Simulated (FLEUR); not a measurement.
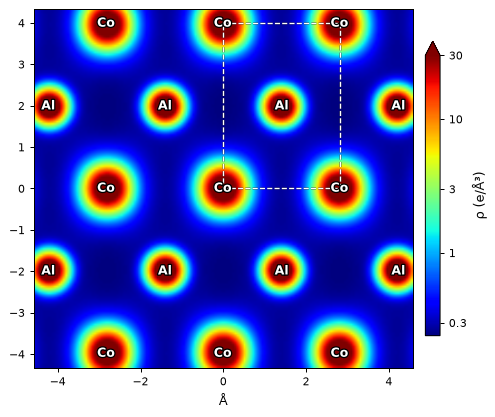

AlCo. Electron density on the (011̄) plane of the conventional cell.

Space group Pm-3m; a structure from a database of computed crystals, not necessarily the ambient phase.

Theory: FLEUR, FLEUR Kohn-Sham DFT of a periodic cell, PW91, spin-orbit coupling, all-electron.

The calculation treats all electrons.

Q: What does the map show?

A:
- The section cuts through Co and Al sites.
- Al–Co (2.44 Å): ρ is about 0.33 e/Å³ halfway, with its minimum of 0.29 e/Å³ about 0.9 Å from Al.
- Between the atoms the lowest density in this plane is 0.24 e/Å³.

Cost: the FLEUR run behind this (2 atoms in its input) took 10 min (wall time) on one thread of Intel Xeon Platinum 8488C (Sapphire Rapids). The host was shared with other jobs, which can slow a run.
